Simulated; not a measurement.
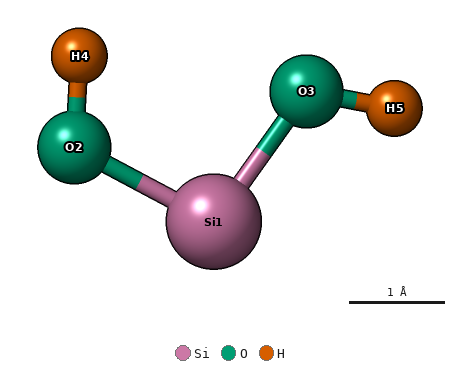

The starting structure (ball-and-stick view, seen on its broad side; atoms are numbered from 1 in the order of the input). Bond lengths as drawn: H–O 0.96 Å and O–Si 1.67 to 1.68 Å.

SiH$_{2}$O$_{2}$: geometry relaxation

SiH$_{2}$O$_{2}$, computed with RKS PBE0-D4/def2-TZVP.

Figures and captions count atoms from 1; the log counts them from 0 in places.

## The input
```yaml
crystal:
  periodic: [false, false, false]
  atoms:
    - {symbol: Si, position_ang: [-0.928611, -0.463341, 1.453219]}
    - {symbol: O, position_ang: [-1.518001, 0.979989, 0.865855]}
    - {symbol: O, position_ang: [-1.361229, -1.427552, 0.142968]}
    - {symbol: H, position_ang: [-1.931287, 0.925318, -0.002226]}
    - {symbol: H, position_ang: [-1.238809, -2.368130, 0.285420]}
basis:
  gaussian: {orbitals: def2-TZVP}
hamiltonian: {xc: pbe0, dispersion: d4}
relax: {f_tol: 0.005, max_steps: 200}
```

Hardware: 8 threads of Intel Xeon, 31 GiB of memory available, shared host.

Launch command:
```bash
dft run in.yaml --threads 8 --pin off --events-out ev --progress --plain --max-ram 19148MiB
```

## The program's output
```
Functional definition: PBE0
  name "PBE0"
  cite "Adamo & Barone, J. Chem. Phys. 110, 6158 (1999) doi:10.1063/1.478522"
  cite "Perdew, Burke & Ernzerhof, Phys. Rev. Lett. 77, 3865 (1996) doi:10.1103/PhysRevLett.77.3865"
  parent pbe
  parameter a = 0.25
  parameter kappa = 0.804
  parameter beta = 0.06672455060314922
  exchange = (1 - a)*pbe_x(kappa = kappa, mu = beta*pi^2/3) + a*exact_x
  correlation = pbe_c(beta = beta)
658 factors; their error is unknown
mean field evaluation 1: about -11991.6525 eV, gradient 7.3e1 eV
mean field evaluation 2: about -11970.0622 eV, gradient 1.3e2 eV
mean field evaluation 4: about -12000.2674 eV, gradient 2.5e0 eV
mean field evaluation 8: about -12000.3203 eV, gradient 2.6e-1 eV
mean field -12000.32033014 eV, -441.0036380232 hartree, gradient 4.7e-5 eV, S^2 0.000000; 0 other end points of the search recorded, 0 dependent functions left out
the calculation of the forces begins
reference -12000.32035186 eV, -441.0036388215 hartree; 16, 16 occupied and 95, 95 virtual orbitals, 658 factors
relax step   1: F+E_penalty+E_count = -12000.37865548 eV  Δ(F+E_penalty+E_count) = +0.000e0 eV  max|allowed force component| = 7.071e-1 eV/Å  Δτ_max = 0.0000 Å  (25 SCF iters, accepted)
these checks for a lower state are left out or cut short: starts, cluster_reference, orbital_swaps, neighbouring_geometries, increment
658 factors; their error is unknown
mean field evaluation 16: about -12000.2588 eV, gradient 3.7e0 eV
mean field -12000.33501326 eV, -441.0041776180 hartree, gradient 1.3e-5 eV, S^2 0.000000; 0 other end points of the search recorded, 0 dependent functions left out
the calculation of the forces begins
reference -12000.33503494 eV, -441.0041784149 hartree; 16, 16 occupied and 95, 95 virtual orbitals, 658 factors
relax step   2: F+E_penalty+E_count = -12000.39332928 eV  Δ(F+E_penalty+E_count) = -1.467e-2 eV  max|allowed force component| = 4.208e-1 eV/Å  Δτ_max = 0.0469 Å  (29 SCF iters, accepted)
these checks for a lower state are left out or cut short: starts, cluster_reference, orbital_swaps, neighbouring_geometries, increment
658 factors; their error is unknown
mean field -12000.34109794 eV, -441.0044012259 hartree, gradient 1.2e-5 eV, S^2 0.000000; 0 other end points of the search recorded, 0 dependent functions left out
the calculation of the forces begins
reference -12000.34111959 eV, -441.0044020215 hartree; 16, 16 occupied and 95, 95 virtual orbitals, 658 factors
relax step   3: F+E_penalty+E_count = -12000.39948148 eV  Δ(F+E_penalty+E_count) = -6.152e-3 eV  max|allowed force component| = 9.750e-2 eV/Å  Δτ_max = 0.0152 Å  (31 SCF iters, accepted)
these checks for a lower state are left out or cut short: starts, cluster_reference, orbital_swaps, neighbouring_geometries, increment
658 factors; their error is unknown
mean field evaluation 32: about -12000.3418 eV, gradient 2.5e-1 eV
mean field -12000.34188465 eV, -441.0044301369 hartree, gradient 1.2e-5 eV, S^2 0.000000; 0 other end points of the search recorded, 0 dependent functions left out
the calculation of the forces begins
reference -12000.34190630 eV, -441.0044309327 hartree; 16, 16 occupied and 95, 95 virtual orbitals, 658 factors
relax step   4: F+E_penalty+E_count = -12000.40026109 eV  Δ(F+E_penalty+E_count) = -7.796e-4 eV  max|allowed force component| = 5.774e-2 eV/Å  Δτ_max = 0.0071 Å  (31 SCF iters, accepted)
these checks for a lower state are left out or cut short: starts, cluster_reference, orbital_swaps, neighbouring_geometries, increment
658 factors; their error is unknown
mean field -12000.34300063 eV, -441.0044711484 hartree, gradient 1.2e-5 eV, S^2 0.000000; 0 other end points of the search recorded, 0 dependent functions left out
the calculation of the forces begins
reference -12000.34302232 eV, -441.0044719458 hartree; 16, 16 occupied and 95, 95 virtual orbitals, 658 factors
relax step   5: F+E_penalty+E_count = -12000.40136089 eV  Δ(F+E_penalty+E_count) = -1.100e-3 eV  max|allowed force component| = 2.873e-2 eV/Å  Δτ_max = 0.0197 Å  (31 SCF iters, accepted)
these checks for a lower state are left out or cut short: starts, cluster_reference, orbital_swaps, neighbouring_geometries, increment
658 factors; their error is unknown
mean field -12000.34303779 eV, -441.0044725143 hartree, gradient 1.2e-5 eV, S^2 0.000000; 0 other end points of the search recorded, 0 dependent functions left out
the calculation of the forces begins
reference -12000.34305950 eV, -441.0044733121 hartree; 16, 16 occupied and 95, 95 virtual orbitals, 658 factors
relax step   6: F+E_penalty+E_count = -12000.40139956 eV  Δ(F+E_penalty+E_count) = -3.867e-5 eV  max|allowed force component| = 8.782e-3 eV/Å  Δτ_max = 0.0025 Å  (32 SCF iters, accepted)
these checks for a lower state are left out or cut short: starts, cluster_reference, orbital_swaps, neighbouring_geometries, increment
658 factors; their error is unknown
mean field -12000.34304819 eV, -441.0044728962 hartree, gradient 1.2e-5 eV, S^2 0.000000; 0 other end points of the search recorded, 0 dependent functions left out
the calculation of the forces begins
reference -12000.34306990 eV, -441.0044736940 hartree; 16, 16 occupied and 95, 95 virtual orbitals, 658 factors
relax step   7: F+E_penalty+E_count = -12000.40140657 eV  Δ(F+E_penalty+E_count) = -7.008e-6 eV  max|allowed force component| = 8.744e-4 eV/Å  Δτ_max = 0.0009 Å  (32 SCF iters, accepted)
658 factors; their error is unknown
mean field evaluation 64: about -12000.3430 eV, gradient 1.2e-5 eV
```

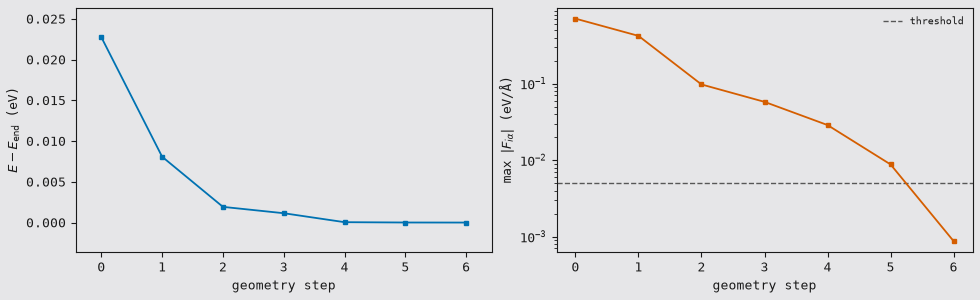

Progress of the relaxation, step by step (the first geometry is step 0 here and step 1 in the log).

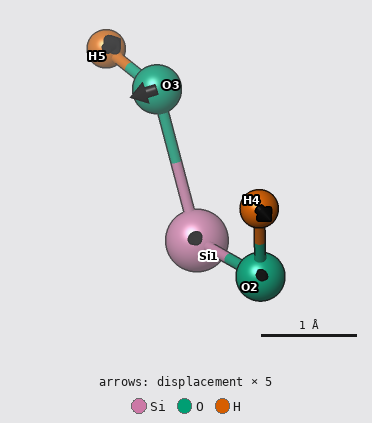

The starting structure with the displacements as black arrows, magnified 5 times (ball-and-stick view, seen at an oblique angle). The two geometries are laid on each other by the best rigid fit. O3 moves most after the best rigid fit: 0.061 Å. Largest moves by element: O 0.061 Å, H 0.053 Å, Si 0.028 Å. Distances before and after: Si1–O2 1.666 → 1.642 Å, Si1–O3 1.683 → 1.663 Å. Among the angles that change: Si1–O2–H4 114.9° → 117.5°. The energy falls by 0.023 eV in 6 geometry steps. The largest force component goes from 0.71 to 0.00087 eV/Å. (Atoms are counted from 1 in the order of the input.)

```
mean field -12000.34304819 eV, -441.0044728962 hartree, gradient 1.2e-5 eV, S^2 0.000000; 1 other end points of the search recorded, 0 dependent functions left out
the calculation of the forces begins
reference -12000.34306990 eV, -441.0044736940 hartree; 16, 16 occupied and 95, 95 virtual orbitals, 658 factors
Total energy: -12000.40142828 eV, -441.0066183249 hartree
Atom 0 at    -0.951374    -0.464120     1.436050 Å, force    -0.000150     0.000156    -0.000234 eV/Å
Atom 1 at    -1.499903     0.972415     0.860275 Å, force     0.000191    -0.000061     0.000345 eV/Å
Atom 2 at    -1.405139    -1.451254     0.177439 Å, force    -0.000498     0.000600    -0.000789 eV/Å
Atom 3 at    -1.932173     0.971186    -0.001016 Å, force    -0.000029     0.000179     0.000020 eV/Å
Atom 4 at    -1.189348    -2.381943     0.272487 Å, force     0.000486    -0.000874     0.000658 eV/Å
Dipole moment:    -0.047581    -0.324534    -0.211464 e Å
```

## Trajectory as extended XYZ (Å, eV, eV/Å), 7 frames, from step=1 to step=7
```
5
Properties=species:S:1:pos:R:3:forces:R:3 step=1 energy=-12000.37866
Si   -0.9286   -0.4633    1.4532   -0.4537   0.3386  -0.7071
O    -1.5180    0.9800    0.8659    0.3332  -0.5192   0.3259
O    -1.3612   -1.4276    0.1430    0.0805   0.2564   0.5023
H    -1.9313    0.9253   -0.0022   -0.0373   0.0206  -0.0501
H    -1.2388   -2.3681    0.2854    0.0773  -0.0965  -0.0710
5
Properties=species:S:1:pos:R:3:forces:R:3 step=2 energy=-12000.39333
Si   -0.9478   -0.4642    1.4467   -0.2355   0.1986  -0.4208
O    -1.4984    0.9852    0.8614    0.1363  -0.3986   0.1529
O    -1.4031   -1.4390    0.1609    0.1507  -0.0382   0.3472
H    -1.9310    0.9385    0.0010   -0.0036   0.0547  -0.0140
H    -1.1976   -2.3744    0.2753   -0.0480   0.1836  -0.0653
5
Properties=species:S:1:pos:R:3:forces:R:3 step=3 energy=-12000.39948
Si   -0.9505   -0.4634    1.4361   -0.0021   0.0303   0.0141
O    -1.4999    0.9761    0.8647   -0.0067  -0.0599  -0.0460
O    -1.4145   -1.4396    0.1709    0.0571  -0.0975   0.0624
H    -1.9247    0.9421   -0.0008   -0.0089   0.0687   0.0182
H    -1.1883   -2.3688    0.2743   -0.0395   0.0585  -0.0486
5
Properties=species:S:1:pos:R:3:forces:R:3 step=4 energy=-12000.40026
Si   -0.9520   -0.4637    1.4356    0.0140   0.0195   0.0327
O    -1.4984    0.9760    0.8634   -0.0161  -0.0478  -0.0456
O    -1.4117   -1.4429    0.1722    0.0262  -0.0308   0.0321
H    -1.9273    0.9486   -0.0001   -0.0041   0.0577   0.0128
H    -1.1885   -2.3717    0.2741   -0.0201   0.0013  -0.0319
5
Properties=species:S:1:pos:R:3:forces:R:3 step=5 energy=-12000.40136
Si   -0.9517   -0.4639    1.4356    0.0114   0.0076   0.0249
O    -1.4996    0.9735    0.8610   -0.0126  -0.0128  -0.0287
O    -1.4058   -1.4505    0.1775   -0.0092   0.0122  -0.0156
H    -1.9315    0.9679   -0.0010    0.0070   0.0111   0.0180
H    -1.1894   -2.3807    0.2721    0.0032  -0.0181   0.0014
5
Properties=species:S:1:pos:R:3:forces:R:3 step=6 energy=-12000.40140
Si   -0.9512   -0.4642    1.4367   -0.0048   0.0050  -0.0088
O    -1.4998    0.9720    0.8600    0.0024   0.0025   0.0071
O    -1.4053   -1.4505    0.1775    0.0023  -0.0060   0.0025
H    -1.9322    0.9703   -0.0012    0.0005  -0.0012  -0.0004
H    -1.1895   -2.3813    0.2722   -0.0004  -0.0003  -0.0005
5
Properties=species:S:1:pos:R:3:forces:R:3 step=7 energy=-12000.40141
Si   -0.9514   -0.4641    1.4361   -0.0001   0.0002  -0.0002
O    -1.4999    0.9724    0.8603    0.0002  -0.0001   0.0003
O    -1.4051   -1.4513    0.1774   -0.0005   0.0006  -0.0008
H    -1.9322    0.9712   -0.0010    0.0000   0.0002   0.0000
H    -1.1893   -2.3819    0.2725    0.0005  -0.0009   0.0007
```

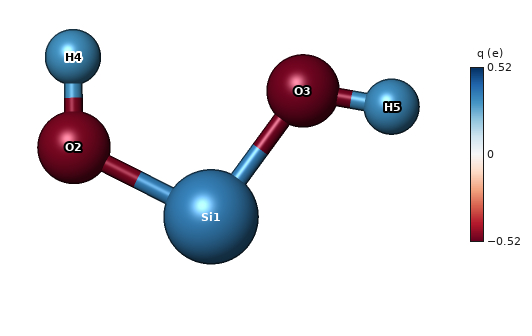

Mulliken charges, as the colour of each atom (ball-and-stick view, seen on its broad side; atoms are numbered from 1 in the order of the input; Mulliken charges depend strongly on the basis). By element: Si +0.35, O −0.50 to −0.49 and H +0.31 to +0.32 e.

## Results in brief

```tsv
quantity	value
outcome	converged
total energy	−12000.4014 eV
mean-field energy	−12000.3431 eV
dispersion energy	−0.0584 eV
SCF solution under orbital rotations	stable
largest force (length of the vector) at the end	0.001 eV/Å
dipole moment	1.87 D
wall time	1.9 s (CPU time 11 s)
peak memory	0.49 GiB
```
